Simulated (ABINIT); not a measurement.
## A GW chain in ABINIT: Mg2Si (Fm-3m)

How does a plane-wave GW calculation on Mg2Si (Fm-3m) run from the first input to the gap?

Calculated with ABINIT 10.8.3; PBE and many-body steps on it, plane waves.

### 1. Starting point

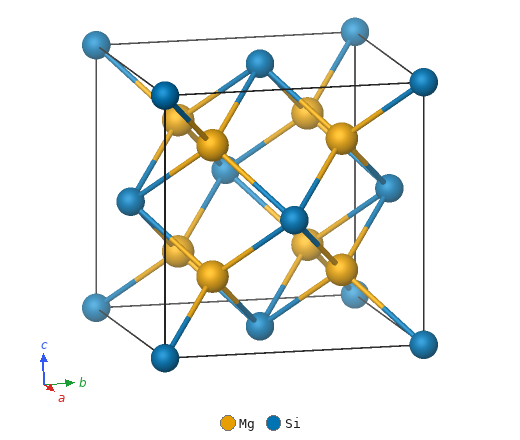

Start, viewed slightly off an axis; magnesium orange, silicon blue. This picture shows the conventional cell, with its axes. Some periodic images of atoms are drawn too.

The cell and positions come from the Crystallography Open Database and are kept as given unless a step says otherwise.

### 2. Ground state

This step: ABINIT 10.8.3; DFT, PBE, plane waves, norm-conserving pseudopotentials.

The ground-state density comes first.

Contents of run.abi:

```
acell 3*1.0 Angstrom
rprim 
  -0.000000000000 3.175000000000 3.175000000000
  3.175000000000 -0.000000000000 3.175000000000
  3.175000000000 3.175000000000 -0.000000000000
ntypat 2
znucl 12 14
natom 3
typat 1 1 2
xred 
  0.250000000000 0.250000000000 0.250000000000
  0.750000000000 0.750000000000 0.750000000000
  0.000000000000 0.000000000000 0.000000000000
pp_dirpath "pseudos"
pseudos "Mg.upf, Si.upf"
ecut 38
ngkpt 6 6 6
nshiftk 1
shiftk 0 0 0
kptopt 1
chksymbreak 0
nband 17
occopt 1
tolvrs 1e-10
nstep 60
prtwf 0
indata_prefix "in"
outdata_prefix "out"
tmpdata_prefix "tmp"
```

Launch:

```
$ OMP_NUM_THREADS=1 mpirun -n 8 abinit run.abi > log
```

Numbers of over 12 decimals in the logs are rounded to 6 here.

Output:

```text
.Version 10.8.3 of ABINIT. v10.8.2 released Aug 2026.

 Symmetries : space group Fm -3 m (#225); Bravais cF (face-center cubic)
================================================================================
 Values of the parameters that define the memory need of the present run
     intxc =       0    ionmov =       0      iscf =       7    lmnmax =       6
     lnmax =       6     mgfft =      48  mpssoang =       3    mqgrid =    3001
     natom =       3  nloc_mem =       1    nspden =       1   nspinor =       1
    nsppol =       1      nsym =      48    n1xccc =    2501    ntypat =       2
    occopt =       1   xclevel =       2
-    mband =          17        mffmem =           1         mkmem =           2
       mpw =        4852          nfft =      110592          nkpt =          16
================================================================================
  Rough estimation (10% accuracy) of disk space for files :
================================================================================

--------------------------------------------------------------------------------
------------- Echo of variables that govern the present computation ------------
--------------------------------------------------------------------------------
 -outvars: echo values of preprocessed input variables --------
            acell      1.8897261259E+00  1.8897261259E+00  1.8897261259E+00 Bohr

      chksymbreak           0
             ecut      3.80000000E+01 Hartree
-          fftalg         312

              ixc     -101130
              kpt      0.00000000E+00  0.00000000E+00  0.00000000E+00
                       1.66666667E-01  0.00000000E+00  0.00000000E+00
                       3.33333333E-01  0.00000000E+00  0.00000000E+00
                       5.00000000E-01  0.00000000E+00  0.00000000E+00
                       1.66666667E-01  1.66666667E-01  0.00000000E+00
                       3.33333333E-01  1.66666667E-01  0.00000000E+00
                       5.00000000E-01  1.66666667E-01  0.00000000E+00
                      -3.33333333E-01  1.66666667E-01  0.00000000E+00
                      -1.66666667E-01  1.66666667E-01  0.00000000E+00
   [... 5 further rows ...]
                      -3.33333333E-01  3.33333333E-01  1.66666667E-01
                      -3.33333333E-01  5.00000000E-01  1.66666667E-01
         kptrlatt        6    0    0      0    6    0      0    0    6
          kptrlen      5.09106738E+01
P           mkmem           2
            natom           3
            nband          17
            ngfft          48      48      48
             nkpt          16
            nstep          60
             nsym          48
           ntypat           2
              occ      2.000000  2.000000  2.000000  2.000000  2.000000  2.000000
                       2.000000  2.000000  2.000000  2.000000  2.000000  2.000000
                       0.000000  0.000000  0.000000  0.000000  0.000000
            prtwf           0
            rprim     -0.0000000000E+00  3.1750000000E+00  3.1750000000E+00
[...]
spgroup         225

           tolvrs      1.00000000E-10

             xred      2.5000000000E-01  2.5000000000E-01  2.5000000000E-01
[...]
znucl       12.00000   14.00000

================================================================================

 chkinp: Checking input parameters for consistency.

================================================================================
== DATASET  1 ==================================================================
-   mpi_nproc: 8, omp_nthreads: 1 (-1 if OMP is not activated)

--- !DatasetInfo
iteration_state: {dtset: 1, }
dimensions: {natom: 3, nkpt: 16, mband: 17, nsppol: 1, nspinor: 1, nspden: 1, mpw: 4852, }
cutoff_energies: {ecut:  38.0, pawecutdg:  -1.0, }
electrons: {nelect:   2.40000000E+01, charge:   0.00000000E+00, occopt:   1.00000000E+00, tsmear:   1.00000000E-02, }

 Real(R)+Recip(G) space primitive vectors, cartesian coordinates (Bohr,Bohr^-1):
 R(1)=  0.0000000  5.9998804  5.9998804  G(1)= -0.0833350  0.0833350  0.0833350
 R(2)=  5.9998804  0.0000000  5.9998804  G(2)=  0.0833350 -0.0833350  0.0833350
 R(3)=  5.9998804  5.9998804  0.0000000  G(3)=  0.0833350  0.0833350 -0.0833350
 Unit cell volume ucvol=  4.3197418E+02 bohr^3
 Angles (23,13,12)=  6.00000000E+01  6.00000000E+01  6.00000000E+01 degrees

 getcut: wavevector=  0.0000  0.0000  0.0000  ngfft=  48  48  48
         ecut(hartree)=     38.000   => boxcut(ratio)=   2.03858

--- Pseudopotential description ------------------------------------------------
- Mg Generated using ONCVPSP code by D. R. Hamann
- 12.00000  10.00000  171031                  znucl, zion, pspdat
12 -101130 1 -1 1510                          pspcod,pspxc,lmax,lloc,mmax
     nproj     2     2     0
  pspatm : epsatm=    9.22893308
         --- l  ekb(1:nproj) -->
[...]
pspatm: atomic psp has been read  and splines computed

- Si Generated using ONCVPSP code by D. R. Hamann
- 14.00000   4.00000  171031                  znucl, zion, pspdat
12 -101130 2 -1 1510                          pspcod,pspxc,lmax,lloc,mmax
     nproj     2     2     2
  pspatm : epsatm=    9.34321561
         --- l  ekb(1:nproj) -->
[...]
pspatm: atomic psp has been read  and splines computed

   6.67225963E+02                                ecore*ucvol(ha*bohr**3)
--------------------------------------------------------------------------------

_setup2: Arith. and geom. avg. npw (full set) are    4834.755    4834.745

================================================================================

--- !BeginCycle
iteration_state: {dtset: 1, }
solver: {iscf: 7, nstep: 60, nline: 4, wfoptalg: 0, }
tolerances: {tolvrs: 1.00E-10, }

     iter   Etot(hartree)      deltaE(h)  residm     vres2
 ETOT  1  -122.95561708975    -1.230E+02 2.446E-01 2.192E+02
 ETOT  2  -123.03980358774    -8.419E-02 4.649E-03 2.455E+00
 ETOT  3  -123.04006110809    -2.575E-04 9.601E-04 7.374E-02
 ETOT  4  -123.04006924573    -8.138E-06 4.068E-04 6.448E-03
 ETOT  5  -123.04007080526    -1.560E-06 9.430E-05 3.578E-04
 ETOT  6  -123.04007083043    -2.517E-08 1.900E-04 2.464E-05
 ETOT  7  -123.04007083137    -9.421E-10 2.941E-05 7.412E-07
 ETOT  8  -123.04007083139    -2.035E-11 5.923E-05 6.525E-09
 ETOT  9  -123.04007083140    -4.889E-12 8.535E-06 5.730E-11

 At SCF step    9       vres2   =  5.73E-11 < tolvrs=  1.00E-10 =>converged.

 Cartesian components of stress tensor (hartree/bohr^3)
  sigma(1 1)=  6.49940794E-06  sigma(3 2)=  0.00000000E+00
  sigma(2 2)=  6.49940794E-06  sigma(3 1)=  0.00000000E+00
  sigma(3 3)=  6.49940794E-06  sigma(2 1)=  0.00000000E+00

--- !ResultsGS
iteration_state: {dtset: 1, }
comment   : Summary of ground state results
lattice_vectors:
- [ -0.0000000,   5.9998804,   5.9998804, ]
- [  5.9998804,  -0.0000000,   5.9998804, ]
- [  5.9998804,   5.9998804,  -0.0000000, ]
lattice_lengths: [   8.48511,    8.48511,    8.48511, ]
lattice_angles: [ 60.000,  60.000,  60.000, ] # degrees, (23, 13, 12)
lattice_volume:   4.3197418E+02
convergence: {deltae: -4.889E-12, res2:  5.730E-11, residm:  8.535E-06, diffor: null, }
etotal    :  -1.23040071E+02
entropy   :   0.00000000E+00
fermie    :   1.51128634E-01
cartesian_stress_tensor: # hartree/bohr^3
- [  6.49940794E-06,   0.00000000E+00,   0.00000000E+00, ]
- [  0.00000000E+00,   6.49940794E-06,   0.00000000E+00, ]
- [  0.00000000E+00,   0.00000000E+00,   6.49940794E-06, ]
pressure_GPa:  -1.9122E-01
xred      :
- [  2.5000E-01,   2.5000E-01,   2.5000E-01, Mg]
- [  7.5000E-01,   7.5000E-01,   7.5000E-01, Mg]
- [  0.0000E+00,   0.0000E+00,   0.0000E+00, Si]
cartesian_forces: # hartree/bohr
- [ -6.42788360E-31,   1.75305916E-31,  -6.42788360E-31, ]
- [  2.33741222E-31,  -4.37905770E-47,   2.33741222E-31, ]
- [  4.09047138E-31,  -1.75305916E-31,   4.09047138E-31, ]
force_length_stats: {min:   3.30560006E-31, max:   9.25789347E-31, mean:   6.20269618E-31, }

 Integrated electronic density in atomic spheres:
 ------------------------------------------------
 Atom  Sphere_radius  Integrated_density
[...]
2        2.00000          8.29903553
    3        2.00000          1.73912541
================================================================================

 ----iterations are completed or convergence reached----

 Mean square residual over all n,k,spin=   80.745E-09; max=  85.352E-07
 reduced coordinates (array xred) for    3 atoms
       0.250000000000      0.250000000000      0.250000000000
       0.750000000000      0.750000000000      0.750000000000
       0.000000000000      0.000000000000      0.000000000000
 rms dE/dt=  4.7039E-30; max dE/dt=  1.2622E-29; dE/dt below (all hartree)
    1       0.000000000000      0.000000000000      0.000000000000
    2       0.000000000000      0.000000000000      0.000000000000
    3       0.000000000000      0.000000000000      0.000000000000

 cartesian coordinates (angstrom) at end:
    1      1.587500     1.587500     1.587500
    2      4.762500     4.762500     4.762500
    3      0.000000     0.000000     0.000000

 cartesian forces (hartree/bohr) at end:
    1     -0.000000     0.000000    -0.000000
    2      0.000000    -0.000000     0.000000
    3      0.000000    -0.000000     0.000000
 frms,max,avg= 3.8466827E-31 6.4278836E-31   0.000E+00  0.000E+00  0.000E+00 h/b

 cartesian forces (eV/Angstrom) at end:
    1     -0.000000     0.000000    -0.000000
    2      0.000000    -0.000000     0.000000
    3      0.000000    -0.000000     0.000000
 frms,max,avg= 1.9780438E-29 3.3053506E-29   0.000E+00  0.000E+00  0.000E+00 e/A
 length scales=  1.889726125908  1.889726125908  1.889726125908 bohr
              =  1.000000000000  1.000000000000  1.000000000000 angstroms
 prteigrs : about to open file out_EIG
 Fermi (or HOMO) energy (hartree) =   0.15113   Average Vxc (hartree)=  -0.32806
 Eigenvalues (hartree) for nkpt=  16  k points:
 kpt#   1, nband= 17, wtk=  0.00463, kpt=  0.0000  0.0000  0.0000 (reduced coord)
  -2.64100   -2.64089   -1.42005   -1.42005   -1.42005   -1.41952   -1.41952   -1.41952
  -0.18403    0.15113    0.15113    0.15113    0.21953    0.24535    0.24535    0.24535
   0.35959
 prteigrs : prtvol=0 or 1, do not print more k-points.

--- !EnergyTerms
iteration_state     : {dtset: 1, }
comment             : Components of total free energy in Hartree
kinetic             :  6.94273588482945E+01
hartree             :  4.62183647429207E+01
xc                  : -1.74090552035716E+01
Ewald energy        : -5.56922155105873E+01
psp_core            :  1.54459686978401E+00
local_psp           : -1.31589280604724E+02
non_local_psp       : -3.55398399735148E+01
total_energy        : -1.23040070831399E+02
total_energy_eV     : -3.34809089112605E+03
band_energy         : -2.74835027617160E+01

 Cartesian components of stress tensor (hartree/bohr^3)
  sigma(1 1)=  6.49940794E-06  sigma(3 2)=  0.00000000E+00
  sigma(2 2)=  6.49940794E-06  sigma(3 1)=  0.00000000E+00
  sigma(3 3)=  6.49940794E-06  sigma(2 1)=  0.00000000E+00

-Cartesian components of stress tensor (GPa)         [Pressure= -1.9122E-01 GPa]
- sigma(1 1)=  1.91219183E-01  sigma(3 2)=  0.00000000E+00
- sigma(2 2)=  1.91219183E-01  sigma(3 1)=  0.00000000E+00
- sigma(3 3)=  1.91219183E-01  sigma(2 1)=  0.00000000E+00

== END DATASET(S) ==============================================================
================================================================================

 -outvars: echo values of variables after computation  --------
           etotal     -1.2304007083E+02
            nband          17
             nkpt          16
          spgroup         225
 [... the other variables as echoed above ...]

 Calculation completed.
```

It took 7.5 s on 8 MPI ranks of Arm Neoverse V1, shared host; peak memory 0.65 GiB; 59 s of CPU time.

This step gave:

```
total energy               : -3348.0909 eV
gap                        : 0.2027 eV
k of the valence top       : 0, 0, 0
k of the conduction bottom : 0.5, 0.5, 0
least direct gap           : 1.861 eV
pressure                   : -0.1912 GPa
```

The gap is indirect, with the least direct gap 1.66 eV higher.

The cutoff was set for levels, not for stress, so the pressure can be off by some GPa.

(Part 1 of 3 ends here.)

[Paths, hosts, dates, memory and timing lines, banners, echoed tables and standing remarks are left out of the program output.]

[Logs are printed without paths, hosts, clocks, repeated set-up lines and the standing remarks that a program may print on its own settings, such as how far it seeks lower states.]

[Runs of the session that timed out or met a known fault of the program may be left out.]

[Hosts, paths, dates, database ids (printed as entryN), source tags and the programs' standing remarks are cut or masked in the printed files.]

[G0W0 gaps are taken among the corrected bands and points alone; a level outside them can change the order at an edge.]

[Where the unnamed code stands beside ABINIT at settings called matched, ABINIT's density can come from a denser mesh and the files from another edition; pairs whose starting gaps differed by over 0.03 eV were left out, so agreement reads better than it is.]
